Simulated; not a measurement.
# LiScMo₃O₈ seen along its three axes

LiScMo₃O₈ (space group P3m1, No. 156), a = 5.698 Å and c = 4.945 Å. This is the relaxed structure, by PBEsol.

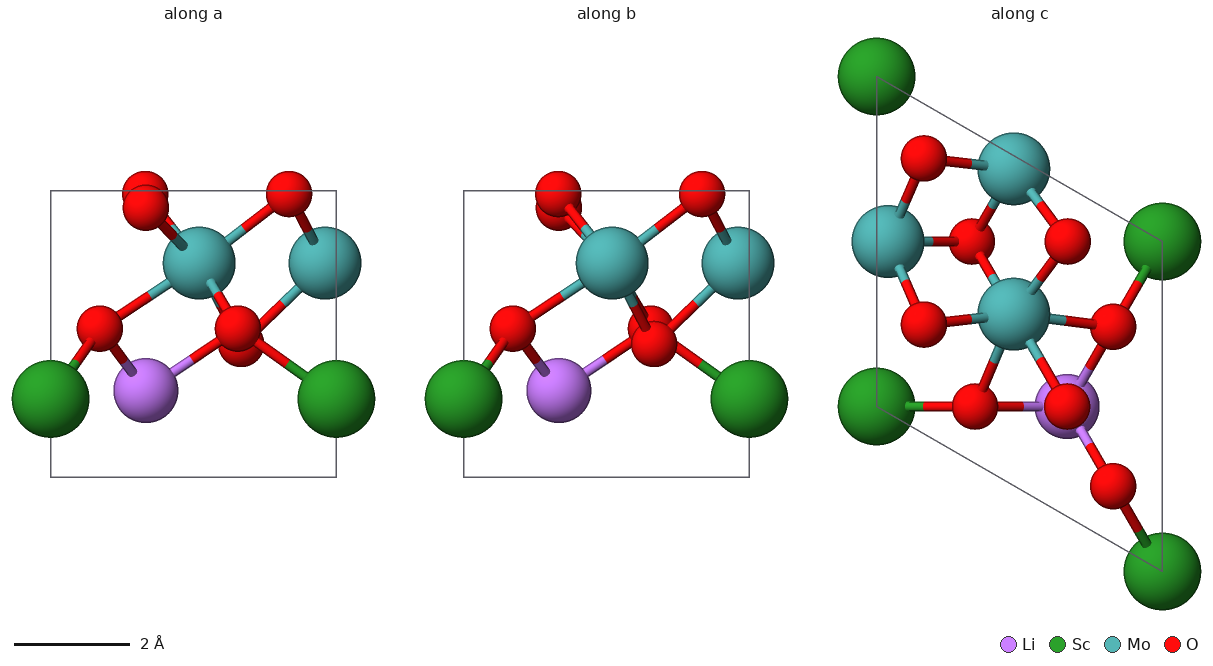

Down c the outline of the cell is a rhombus with angles of 60° and 120°, 5.70 Å on a side. The other two views show the cell's height c = 4.94 Å.

Atoms that lie behind one another merge in such a view: the 16 balls drawn show at 11 places down a, 11 places down b and 15 places down c.

The run (cell relaxation, PBEsol, LiScMo3O8, 13 atoms, k-mesh 6×6×6, cutoff 1142.9 eV) took 9 min on 4 threads of Arm Neoverse V1, shared host.
